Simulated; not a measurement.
## Single-point calculation of C2H6F3GaTe

- system: C2H6F3GaTe (Ga(TeMe2)F3)
- method: RKS PBE0-D4/def2-TZVP

The geometry comes from this level: PBE-D4/def2-SVP.

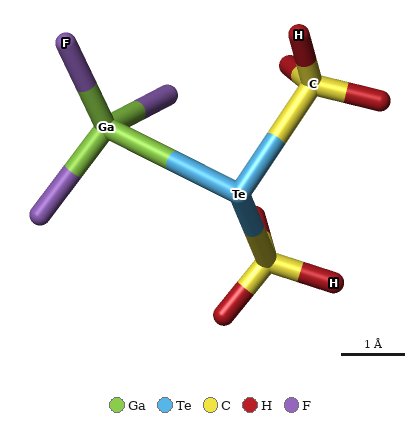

**Figure 1.** The structure as given in the input (stick view, seen at a tilt). Sticks mark near contacts. Bond lengths as drawn: C–H 1.10 to 1.11 Å, C–Te 2.17 Å, F–Ga 1.77 to 1.80 Å and Ga–Te 2.72 Å.

**The input**
```yaml
crystal:
  periodic: [false, false, false]
  atoms:
    - {symbol: Ga, position_ang: [0.587358, 0.859483, -1.724438]}
    - {symbol: Te, position_ang: [0.600006, 0.829728, 0.996353]}
    - {symbol: C, position_ang: [1.046991, -1.293930, 0.927280]}
    - {symbol: C, position_ang: [-1.548749, 0.539276, 0.871543]}
    - {symbol: H, position_ang: [0.518893, -1.679845, 0.036099]}
    - {symbol: H, position_ang: [0.707084, -1.767779, 1.865069]}
    - {symbol: H, position_ang: [2.141462, -1.396442, 0.810147]}
    - {symbol: H, position_ang: [-1.706815, -0.153529, 0.024853]}
    - {symbol: H, position_ang: [-1.921993, 0.137633, 1.829947]}
    - {symbol: H, position_ang: [-1.995626, 1.526096, 0.651679]}
    - {symbol: F, position_ang: [2.265179, 0.732100, -2.279534]}
    - {symbol: F, position_ang: [-0.326417, 2.325882, -2.130223]}
    - {symbol: F, position_ang: [-0.367364, -0.658681, -1.878755]}
basis:
  gaussian: {orbitals: def2-TZVP, initial_orbitals: start.molden}
hamiltonian: {xc: pbe0, dispersion: d4}
scf: {omitted_lower_state_checks: [starts]}
output: {orbitals: {seedname: orbitals}}
```

Machine: 4 threads of Arm Neoverse V1, 23 GiB of memory available, shared host.

Launch command:
```bash
dft run in.yaml --threads 4 --pin off --events-out ev --progress --plain --max-ram 4787MiB
```

**The program's output**
```
Functional definition: PBE0
  name "PBE0"
  cite "Adamo & Barone, J. Chem. Phys. 110, 6158 (1999) doi:10.1063/1.478522"
  cite "Perdew, Burke & Ernzerhof, Phys. Rev. Lett. 77, 3865 (1996) doi:10.1103/PhysRevLett.77.3865"
  parent pbe
  parameter a = 0.25
  parameter kappa = 0.804
  parameter beta = 0.06672455060314922
  exchange = (1 - a)*pbe_x(kappa = kappa, mu = beta*pi^2/3) + a*exact_x
  correlation = pbe_c(beta = beta)
these checks for a lower state are left out or cut short: starts
1943 factors; their error is unknown
mean field evaluation 1: about -69979.3685 eV, gradient 2.3e2 eV
mean field evaluation 2: about -69985.0916 eV, gradient 7.3e0 eV
mean field evaluation 4: about -69985.6074 eV, gradient 6.2e-1 eV
mean field evaluation 8: about -69985.6079 eV, gradient 7.8e-6 eV
mean field -69985.60794886 eV, -2571.9236541716 hartree, gradient 7.8e-6 eV, S^2 0.000000; 0 other end points of the search recorded, 0 dependent functions left out
reference -69985.60798450 eV, -2571.9236554814 hartree; 50, 50 occupied and 239, 239 virtual orbitals, 1943 factors
Total energy: -69985.93068416 eV, -2571.9355144753 hartree
Checks for a lower state left out: starts
```

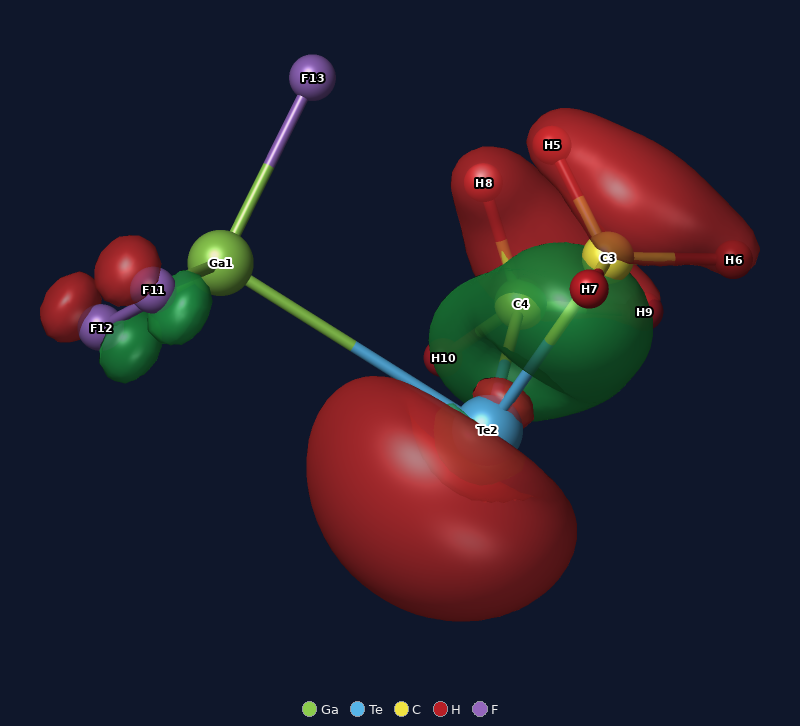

**Figure 2.** One frontier orbital at ±0.15 Å⁻³ᐟ² (green and red are the two phases), seen from the side. The HOMO−1, at −9.58 eV. Its weight (Hirshfeld) is mainly on Te2 (55 %), C3 (15 %) and C4 (15 %).

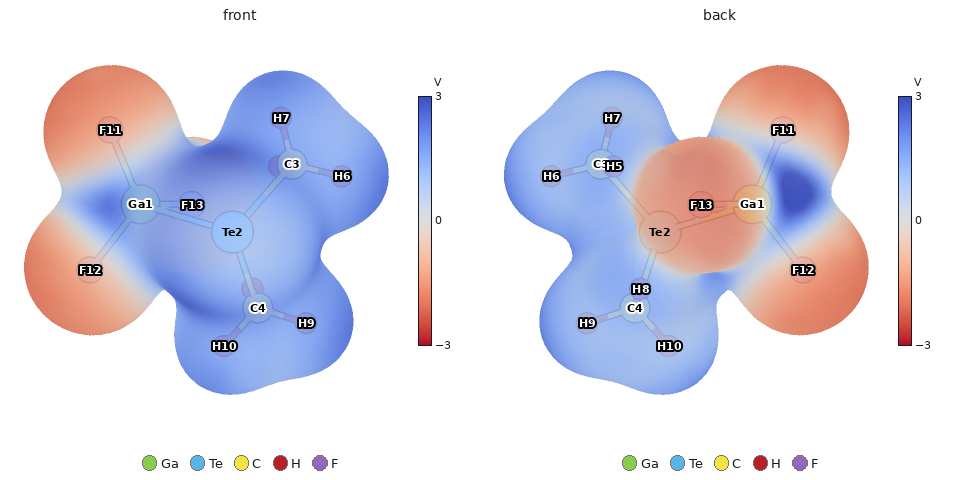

**Figure 3.** The molecular electrostatic potential painted on the density surface at 0.004 e/bohr³, seen at a tilt and from behind; red is negative and blue positive.

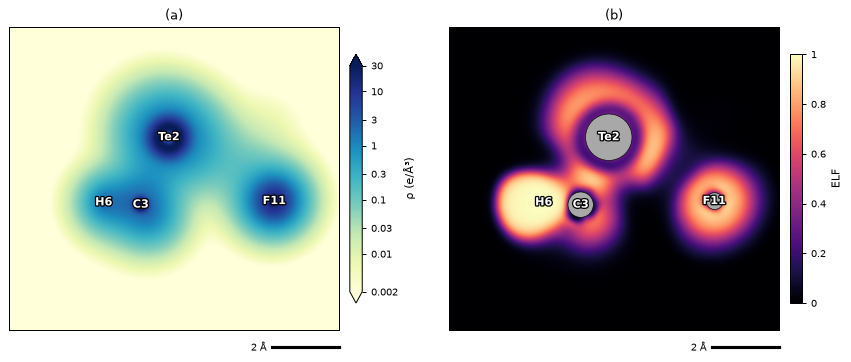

**Figure 4.** (a) total electron density; (b) ELF on the plane of atoms Te2, C3 and H6. Grey discs, where drawn, cover atomic cores.

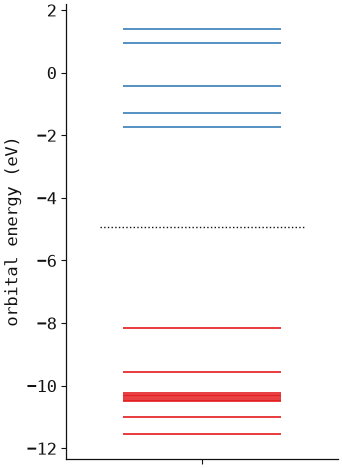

**Figure 5.** Orbital energies near the frontier; the dotted line parts filled from empty levels, and levels within 0.02 eV of each other stand side by side. Highest filled −8.15 eV, lowest empty −1.74 eV, 6.41 eV apart.

**Summary**

```tsv
quantity	value
outcome	converged
total energy	−69985.9307 eV
mean-field energy	−69985.6080 eV
dispersion energy	−0.3227 eV
SCF solution under orbital rotations	stable
HOMO	−8.15 eV
LUMO	−1.74 eV
wall time	8.5 s (CPU time 32 s)
peak memory	1.2 GiB
```
